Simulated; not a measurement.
# Pulling apart: apex to apex contact, between Pd (111) faces with pyramids, part 2 of 7

Aim: conductance and force as the electrodes are drawn apart.

The experiment to be reproduced. The histogram of clean palladium break junctions peaks at about 1.8 G0 for a one-atom contact (Csonka et al., Phys. Rev. Lett. (2004), arXiv:cond-mat/0404538).

DFT PBE, plane waves, PAW; relaxation of a junction, electrodes held but for their tips (the session's first sound run).

So far. Step 2 (Relaxing the junction, displacement 0 Å): The largest force component on a free atom ends at 0.032 eV/Å, under the limit of 0.05. The apex atoms end 2.62 Å apart.

## (3) Transmission between the leads, displacement 0 Å

This step: DFT PBE, plane waves, PAW; transmission of a junction between electrodes.

The cell is now read as a scatterer between two semi-infinite leads, named by two sites one period apart. The scattering states in its self-consistent potential are matched to the leads' states at each energy. A mesh across the current samples the surface zone of the faces.

input.yaml reads:

```yaml
crystal:
  lattice:
    - [8.3580021536, 0.0, 0.0]
    - [4.1790010768, 7.2382421899, 0.0]
    - [0.0, 0.0, 22.6617747831]
  atoms:
    - { symbol: Pd, position: [0.722222222, 0.722222222, 0.0] }
    - { symbol: Pd, position: [0.722222222, 0.055555556, 0.0] }
    - { symbol: Pd, position: [0.722222222, 0.388888889, 0.0] }
    - { symbol: Pd, position: [0.055555556, 0.722222222, 0.0] }
    - { symbol: Pd, position: [0.0555555557, 0.0555555557, 0.0] }
    - { symbol: Pd, position: [0.0555555557, 0.3888888887, 0.0] }
    - { symbol: Pd, position: [0.388888889, 0.722222222, 0.0] }
    - { symbol: Pd, position: [0.3888888887, 0.0555555557, 0.0] }
    - { symbol: Pd, position: [0.388888889, 0.388888889, 0.0] }
    - { symbol: Pd, position: [0.8333333333, 0.8333333333, 0.100378725] }
    - { symbol: Pd, position: [0.833333333, 0.166666667, 0.100378725] }
    - { symbol: Pd, position: [0.833333333, 0.5, 0.100378725] }
    - { symbol: Pd, position: [0.166666667, 0.833333333, 0.100378725] }
    - { symbol: Pd, position: [0.1666666667, 0.1666666667, 0.100378725] }
    - { symbol: Pd, position: [0.166666667, 0.5, 0.100378725] }
    - { symbol: Pd, position: [0.5, 0.833333333, 0.100378725] }
    - { symbol: Pd, position: [0.5, 0.166666667, 0.100378725] }
    - { symbol: Pd, position: [0.5, 0.5, 0.100378725] }
    - { symbol: Pd, position: [0.9444444443, 0.9444444443, 0.20075745] }
    - { symbol: Pd, position: [0.944444444, 0.277777778, 0.20075745] }
    - { symbol: Pd, position: [0.9444444443, 0.6111111113, 0.20075745] }
    - { symbol: Pd, position: [0.277777778, 0.944444444, 0.20075745] }
    - { symbol: Pd, position: [0.277777778, 0.277777778, 0.20075745] }
    - { symbol: Pd, position: [0.277777778, 0.611111111, 0.20075745] }
    - { symbol: Pd, position: [0.6111111113, 0.9444444443, 0.20075745] }
    - { symbol: Pd, position: [0.611111111, 0.277777778, 0.20075745] }
    - { symbol: Pd, position: [0.611111111, 0.611111111, 0.20075745] }
    - { symbol: Pd, position: [0.3904092344, 0.3904092344, 0.2974780713] }
    - { symbol: Pd, position: [0.7191815311, 0.3904092344, 0.2974780713] }
    - { symbol: Pd, position: [0.3904092344, 0.7191815311, 0.2974780713] }
    - { symbol: Pd, position: [0.5, 0.5, 0.392010435] }
    - { symbol: Pd, position: [0.5, 0.5, 0.50761084] }
    - { symbol: Pd, position: [0.6095907656, 0.6095907656, 0.6021432037] }
    - { symbol: Pd, position: [0.2808184689, 0.6095907656, 0.6021432037] }
    - { symbol: Pd, position: [0.6095907656, 0.2808184689, 0.6021432037] }
    - { symbol: Pd, position: [0.388888889, 0.388888889, 0.698863825] }
    - { symbol: Pd, position: [0.388888889, 0.722222222, 0.698863825] }
    - { symbol: Pd, position: [0.3888888887, 0.0555555557, 0.698863825] }
    - { symbol: Pd, position: [0.722222222, 0.388888889, 0.698863825] }
    - { symbol: Pd, position: [0.722222222, 0.722222222, 0.698863825] }
    - { symbol: Pd, position: [0.722222222, 0.055555556, 0.698863825] }
    - { symbol: Pd, position: [0.0555555557, 0.3888888887, 0.698863825] }
    - { symbol: Pd, position: [0.055555556, 0.722222222, 0.698863825] }
    - { symbol: Pd, position: [0.0555555557, 0.0555555557, 0.698863825] }
    - { symbol: Pd, position: [0.5, 0.5, 0.79924255] }
    - { symbol: Pd, position: [0.5, 0.833333333, 0.79924255] }
    - { symbol: Pd, position: [0.5, 0.166666667, 0.79924255] }
    - { symbol: Pd, position: [0.833333333, 0.5, 0.79924255] }
    - { symbol: Pd, position: [0.8333333333, 0.8333333333, 0.79924255] }
    - { symbol: Pd, position: [0.833333333, 0.166666667, 0.79924255] }
    - { symbol: Pd, position: [0.166666667, 0.5, 0.79924255] }
    - { symbol: Pd, position: [0.166666667, 0.833333333, 0.79924255] }
    - { symbol: Pd, position: [0.1666666667, 0.1666666667, 0.79924255] }
    - { symbol: Pd, position: [0.611111111, 0.611111111, 0.899621275] }
    - { symbol: Pd, position: [0.6111111113, 0.9444444443, 0.899621275] }
    - { symbol: Pd, position: [0.611111111, 0.277777778, 0.899621275] }
    - { symbol: Pd, position: [0.9444444443, 0.6111111113, 0.899621275] }
    - { symbol: Pd, position: [0.9444444443, 0.9444444443, 0.899621275] }
    - { symbol: Pd, position: [0.944444444, 0.277777778, 0.899621275] }
    - { symbol: Pd, position: [0.277777778, 0.611111111, 0.899621275] }
    - { symbol: Pd, position: [0.277777778, 0.944444444, 0.899621275] }
    - { symbol: Pd, position: [0.277777778, 0.277777778, 0.899621275] }
kpoints:
  mp_grid: { grid: [4, 4, 1] }
scf:
  occupations: { method: fermi_dirac, width: 0.1 }
hamiltonian:
  xc: pbe
output:
  transmission:
    leads: [[53, 0]]
    e_range: [-0.42, 0.42]
    de: 0.035
    kmesh: [4, 4]
  write_potential: true
  write_density: true
  volumetric_format: npy
```

Command:

```
> dft run input.yaml --threads 16 --pin off --max-ram 61440MiB --backend cuda --events-out ev --progress --plain --runs-dir out --max-vram 78GiB
```

Numbers of over 12 decimals in the logs are rounded to 6 here.

Output:

```text
[...]
Crystal: 62 atoms, lattice volume = 1370.975 Å³
Basis set: ecut = 420 eV, 26643 PW (Γ)
Bands: 670, of which v1, the nominal top of the filled ones, is band 558 counted from 1 (557 counted from 0)
Symmetry: 12 space group operations
[...]
k-points: 4 of 16
[...]
SCF iter   1: F=—  HF=-432303.540529 eV  |F-HF|=—  |Δ(HF+E_count)|=         —  Δρ=1.83e-2  dr2=7.55e1  ethr=1.77e-3  ⟨swp⟩=6.0  Hψ=8996  notcnv=0  defer=234
[...]
SCF iter   6: F=—  HF=-432302.998075 eV  |F-HF|=—  |Δ(HF+E_count)|=   2.05e-2  Δρ=1.95e-4  dr2=1.15e-3  ethr=1.03e-6  ⟨swp⟩=2.0  Hψ=3710  notcnv=0  defer=271
[...]
SCF iter  11: F=—  HF=-432302.998296 eV  |F-HF|=—  |Δ(HF+E_count)|=   3.53e-8  Δρ=4.07e-6  dr2=4.93e-7  ethr=1.02e-10  ⟨swp⟩=2.2  Hψ=3739  notcnv=0  defer=253
[...]
SCF iter  13: F=-432302.998296 eV  HF=-432302.998296 eV  |F-HF|=3.38e-8  |Δ(HF+E_count)|=   6.75e-9  Δρ=1.13e-6  dr2=3.62e-8  ethr=8.96e-12  ⟨swp⟩=11.5  Hψ=8658  notcnv=0
SCF 1 converged in 13 iterations: F = -432302.998296 eV  dr2 = 3.62e-8
[...]
transmission: 20 of 144 steps passed
transmission: 30 of 144 steps passed
[...]
transmission: 144 of 144 steps passed
[...]
SCF converged after 13 iterations
[...]
--- Transmission ---
  basis      : 517 plane waves across, 36 finite elements along
  points     : 4, standing for a mesh of 4 x 4
  on the GPU : 3 of these points; the CPU solved the others: they were too small for the GPU, or it had no memory for them, could not solve them or had refused or failed an earlier call
  filling    : by the input's occupations and mesh, since the crystals that have channels conduct as metals do. If one of these is a semiconductor, that mesh has misplaced its level
  energies   : 25 from -0.420000 to 0.420000 eV about the Fermi level, 0.035000 eV apart; the leads are filled to 0.000000 eV, and channels, transmission and decay are at 0.000000 eV
  crystal 0  : Pd9, at the sites [53, 0], period 2.2748 Å, over 13.65 Å; its Hamiltonian steps by up to 58.1 meV: too much for a lead, lay more layers or, if its atoms are ordered, name the step of that order
    offset         : up to 0.0000 Å between an atom of the period and one for which it stands
    filled         : 45.4 meV over the level at which it is neutral
    channels       : 1.056250e1 a spin
    conductance    : 1.4608e15 S/m² at 300 K; may be off by some 0.4 % by where its bands' edges are placed, 13.1 % from the k-mesh, 17.8 % from the distance to neutral
  junction   : crystal 0 to crystal 0, -0.44 to 19.95 Å
    transmission   : 2.172273e0 a spin
    conductance    : 2.7546e14 S/m² at 300 K (2.8787e14 on every other point, 2.7614e14 on every other energy)
    error estimate : 0.2 % from the energy spacing and 60.0 % from band edges of the leads and from resonances (wavevectors taken as independent; lower de), 7.9 % from the k-mesh, 48.2 % from the steps of its leads' Hamiltonians or their offsets (lay more layers), 3.0 % from the distance to neutral
    resistance     : 2.9354e-3 Ω µm² beyond half of each lead's own
```

The job ended after 4.8 min (1 × NVIDIA GB200 with 16 threads of Arm Neoverse V2, shared host; peak memory 10 GiB).

Numbers from this step:

* energy at zero smearing: -432300.8705 eV
* transmission at the Fermi level (a spin, zone mean): 2.172
* potential step in the lower lead: 58.1 meV
* conductance of the junction: 2.151 G₀
* conductance of the bulk lead, a 3×3 cell, mean over the mesh: 11.41 G₀
* channels of the bulk lead, one spin, mean over the mesh: 10.56

Table of transmission, one spin by energy, zero at the Fermi level:

```
energy (eV)  transmission, one spin
     -0.420                    2.07
     -0.315                    2.62
     -0.245                    2.56
     -0.140                    2.46
     -0.035                    2.03
      0.000                    2.17
      0.035                    2.17
      0.140                    1.56
      0.245                    1.01
      0.315                   0.985
      0.420                   0.961
```

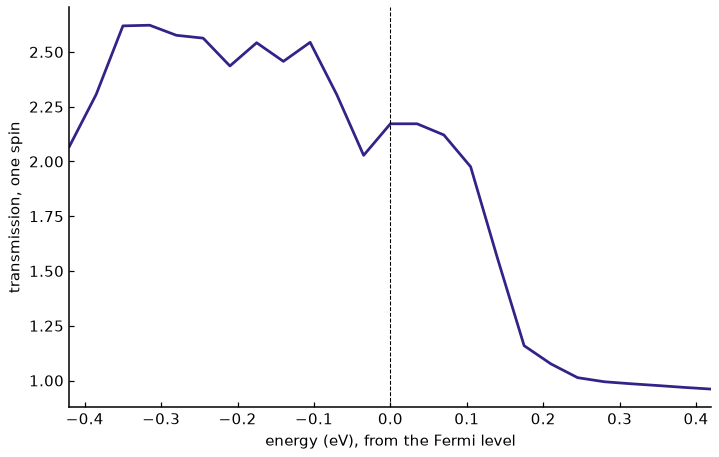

Transmission, one spin against energy.

Table of open channels of the lead, one spin by energy, zero at the Fermi level:

```csv
energy (eV),"open channels of the lead, one spin"
-0.420,16
-0.350,18
-0.280,18.4
-0.210,16.9
-0.175,17.6
-0.105,15.8
-0.035,12.1
0.000,10.6
0.035,10.2
0.105,8.31
0.175,6.44
0.210,6.44
0.280,4.19
0.350,4.19
0.420,4.94
```

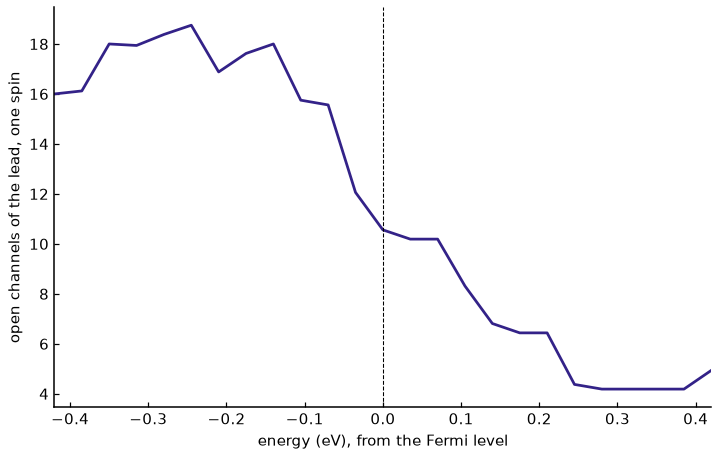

Open channels of the lead, one spin, plotted against energy.

The planar mean of the electrostatic potential energy, less the Fermi level oscillates, so the rows of the table below give means over windows of 2 Å about each position, cut where the curve ends. Its maxima inside the range that stand out by 2 % of the span (Å: eV): 1.3: 0.572, 3.5: 0.744, 5.8: 2.35, 8.1: 3.92, 10.1: 4.79, 12.5: 3.94, 14.4: 2.04, 17.0: 1.10, 19.3: 1.02, 21.5: 1.01. Its minima: 2.3: -18.0, 4.5: -17.9, 6.8: -2.52, 8.9: 2.60, 11.5: 2.60, 13.6: -2.53, 15.9: -17.9, 18.1: -18, 20.4: -18.0.

Planar mean of the electrostatic potential energy, less the Fermi level against z; means over each step:

| z (Å) | planar mean of the electrostatic potential energy, less the Fermi level (eV) |
| --- | --- |
| 0 | -9.28 |
| 2 | -8.99 |
| 4 | -8.06 |
| 6 | -1.26 |
| 8 | 2.47 |
| 10 | 4.10 |
| 12 | 3.12 |
| 14 | -0.169 |
| 16 | -9.06 |
| 18 | -9.18 |
| 20 | -8.71 |
| 22 | -5.07 |

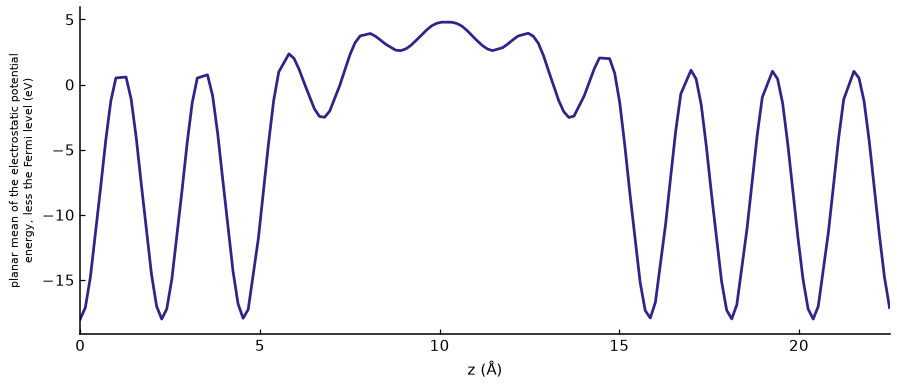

Planar mean of the electrostatic potential energy, less the Fermi level, plotted against z.

By hand: the program gives 2.7546 × 10^14 S/m² over the cell's cross-section of 60.50 Å² = 6.050 × 10^-19 m², so one cell conducts 1.666 × 10^-4 S. Divided by G0 = 2e²/h = 7.748 × 10^-5 S this is 2.15 G0, a resistance of 6.00 kΩ.

The conductance is 2.15 G₀. The lead's Hamiltonian steps by 58.1 meV, which the program calls too much for a lead. The largest term of the program's error estimate is 60 %, from band edges of the leads and from resonances.

## (4) Relaxation of the scattering region, displacement 0.3 Å

This step: DFT PBE, plane waves, PAW; relaxation of a junction, electrodes held but for their tips.

The electrodes are moved to a displacement of 0.3 Å, starting from the last relaxed geometry, with the added length put in thirds behind each tip atom and into one gap between the tips; the free atoms then relax.

The cell differs from the one that the last finished run ended in (c 22.662 → 22.962 Å).

input.yaml reads:

```yaml
crystal:
  lattice:
    - [8.3580021536, 0.0, 0.0]
    - [4.1790010768, 7.2382421899, 0.0]
    - [0.0, 0.0, 22.9617747831]
  atoms:
    - { symbol: Pd, position: [0.722222222, 0.722222222, 0.0] }
    - { symbol: Pd, position: [0.722222222, 0.055555556, 0.0] }
    - { symbol: Pd, position: [0.722222222, 0.388888889, 0.0] }
    - { symbol: Pd, position: [0.055555556, 0.722222222, 0.0] }
    - { symbol: Pd, position: [0.055555556, 0.055555556, 0.0] }
    - { symbol: Pd, position: [0.055555556, 0.388888889, 0.0] }
    - { symbol: Pd, position: [0.388888889, 0.722222222, 0.0] }
    - { symbol: Pd, position: [0.388888889, 0.055555556, 0.0] }
    - { symbol: Pd, position: [0.388888889, 0.388888889, 0.0] }
    - { symbol: Pd, position: [0.833333333, 0.833333333, 0.099067258] }
    - { symbol: Pd, position: [0.833333333, 0.166666667, 0.099067258] }
    - { symbol: Pd, position: [0.833333333, 0.5, 0.099067258] }
    - { symbol: Pd, position: [0.166666667, 0.833333333, 0.099067258] }
    - { symbol: Pd, position: [0.166666667, 0.166666667, 0.099067258] }
    - { symbol: Pd, position: [0.166666667, 0.5, 0.099067258] }
    - { symbol: Pd, position: [0.5, 0.833333333, 0.099067258] }
    - { symbol: Pd, position: [0.5, 0.166666667, 0.099067258] }
    - { symbol: Pd, position: [0.5, 0.5, 0.099067258] }
    - { symbol: Pd, position: [0.944444444, 0.944444444, 0.198134515] }
    - { symbol: Pd, position: [0.944444444, 0.277777778, 0.198134515] }
    - { symbol: Pd, position: [0.944444444, 0.611111111, 0.198134515] }
    - { symbol: Pd, position: [0.277777778, 0.944444444, 0.198134515] }
    - { symbol: Pd, position: [0.277777778, 0.277777778, 0.198134515] }
    - { symbol: Pd, position: [0.277777778, 0.611111111, 0.198134515] }
    - { symbol: Pd, position: [0.611111111, 0.944444444, 0.198134515] }
    - { symbol: Pd, position: [0.611111111, 0.277777778, 0.198134515] }
    - { symbol: Pd, position: [0.611111111, 0.611111111, 0.198134515] }
    - { symbol: Pd, position: [0.390409234, 0.390409234, 0.293591463] }
    - { symbol: Pd, position: [0.719181531, 0.390409234, 0.293591463] }
    - { symbol: Pd, position: [0.390409234, 0.719181531, 0.293591463] }
    - { symbol: Pd, position: [0.5, 0.5, 0.391243807] }
    - { symbol: Pd, position: [0.5, 0.5, 0.509688935] }
    - { symbol: Pd, position: [0.609590766, 0.609590766, 0.607341279] }
    - { symbol: Pd, position: [0.280818469, 0.609590766, 0.607341279] }
    - { symbol: Pd, position: [0.609590766, 0.280818469, 0.607341279] }
    - { symbol: Pd, position: [0.388888889, 0.388888889, 0.702798227] }
    - { symbol: Pd, position: [0.388888889, 0.722222222, 0.702798227] }
    - { symbol: Pd, position: [0.388888889, 0.055555556, 0.702798227] }
    - { symbol: Pd, position: [0.722222222, 0.388888889, 0.702798227] }
    - { symbol: Pd, position: [0.722222222, 0.722222222, 0.702798227] }
    - { symbol: Pd, position: [0.722222222, 0.055555556, 0.702798227] }
    - { symbol: Pd, position: [0.055555556, 0.388888889, 0.702798227] }
    - { symbol: Pd, position: [0.055555556, 0.722222222, 0.702798227] }
    - { symbol: Pd, position: [0.055555556, 0.055555556, 0.702798227] }
    - { symbol: Pd, position: [0.5, 0.5, 0.801865485] }
    - { symbol: Pd, position: [0.5, 0.833333333, 0.801865485] }
    - { symbol: Pd, position: [0.5, 0.166666667, 0.801865485] }
    - { symbol: Pd, position: [0.833333333, 0.5, 0.801865485] }
    - { symbol: Pd, position: [0.833333333, 0.833333333, 0.801865485] }
    - { symbol: Pd, position: [0.833333333, 0.166666667, 0.801865485] }
    - { symbol: Pd, position: [0.166666667, 0.5, 0.801865485] }
    - { symbol: Pd, position: [0.166666667, 0.833333333, 0.801865485] }
    - { symbol: Pd, position: [0.166666667, 0.166666667, 0.801865485] }
    - { symbol: Pd, position: [0.611111111, 0.611111111, 0.900932742] }
    - { symbol: Pd, position: [0.611111111, 0.944444444, 0.900932742] }
    - { symbol: Pd, position: [0.611111111, 0.277777778, 0.900932742] }
    - { symbol: Pd, position: [0.944444444, 0.611111111, 0.900932742] }
    - { symbol: Pd, position: [0.944444444, 0.944444444, 0.900932742] }
    - { symbol: Pd, position: [0.944444444, 0.277777778, 0.900932742] }
    - { symbol: Pd, position: [0.277777778, 0.611111111, 0.900932742] }
    - { symbol: Pd, position: [0.277777778, 0.944444444, 0.900932742] }
    - { symbol: Pd, position: [0.277777778, 0.277777778, 0.900932742] }
kpoints:
  mp_grid: { grid: [2, 2, 1] }
scf:
  occupations: { method: fermi_dirac, width: 0.1 }
hamiltonian:
  xc: pbe
relax:
  constraints:
    - { sites: [0, 1, 2, 3, 4, 5, 6, 7, 8, 9, 10, 11, 12, 13, 14, 15, 16, 17, 18, 19, 20, 21, 22, 23, 24, 25, 26, 35, 36, 37, 38, 39, 40, 41, 42, 43, 44, 45, 46, 47, 48, 49, 50, 51, 52, 53, 54, 55, 56, 57, 58, 59, 60, 61] }
  f_tol: 0.05
  max_steps: 45
```

Output:

```text
[...]
Crystal: 62 atoms, lattice volume = 1389.124 Å³
Basis set: ecut = 420 eV, 27017 PW (Γ), exchange–correlation on 120×120×320 points (8 copies of the dense FFT grid, shifted against one another)
Bands: 670, of which v1, the nominal top of the filled ones, is band 558 counted from 1 (557 counted from 0)
Symmetry: 12 space group operations
[...]
k-points: 2 of 4
[...]
- { symbol: Pd, position: [0.055556, 0.388889, 1.451613199043497e-10] }
    - { symbol: Pd, position: [0.388888889, 0.722222222, 1.451613199043497e-10] }
    - { symbol: Pd, position: [0.388889, 0.055556, 1.451613199043497e-10] }
    - { symbol: Pd, position: [0.388889, 0.388888889, 1.451613199043497e-10] }
    - { symbol: Pd, position: [0.833333, 0.833333, 0.099067] }
[...]
- { symbol: Pd, position: [0.944444, 0.277777778, 0.900933] }
    - { symbol: Pd, position: [0.277778, 0.611111111, 0.900933] }
    - { symbol: Pd, position: [0.277778, 0.944444, 0.900933] }
    - { symbol: Pd, position: [0.277778, 0.277777778, 0.900933] }
[key lines of the parts left out:]
SCF converged after 5 iterations
```

Wall time 3.1 s (1 × NVIDIA GB200 with 16 threads); peak memory 1.5 GiB.

Relaxation path:

```csv
step,energy less that of the first step (eV),largest force component (eV/Å)
1,0.0000,0.3620
2,-0.0235,0.0496
3,-0.0235,0.0496
```

The run keeps the 12 symmetry operations that it works with, so distortions that break them were not tested.

The atoms that moved most (Å):

```
atom      dx      dy      dz  length
Pd32   0.000   0.000   0.036   0.036
Pd31   0.000   0.000  -0.036   0.036
Pd28   0.012   0.007   0.014   0.019
Pd33  -0.012  -0.007  -0.014   0.019
Pd30   0.000  -0.014   0.014   0.019
Pd29  -0.012   0.007   0.014   0.019
Pd34   0.012  -0.007  -0.014   0.019
Pd35   0.000   0.014  -0.014   0.019
```

By hand: the energy changes by +0.2901 eV over 0.30 Å, a mean force of 0.967 eV/Å × 1.602 = 1.55 nN, on the relaxations' thin mesh.

The largest force component on a free atom ends at 0.050 eV/Å, under the limit of 0.05. The apex atoms end 2.79 Å apart.

(Continued in part 3 of 7.)

[Logs are printed without paths, hosts, clocks, repeated set-up lines and the standing remarks that a program may print on its own settings, such as how far it seeks lower states.]

[Hosts, paths, dates, database ids (printed as entryN), source tags and the programs' standing remarks are cut or masked in the printed files.]
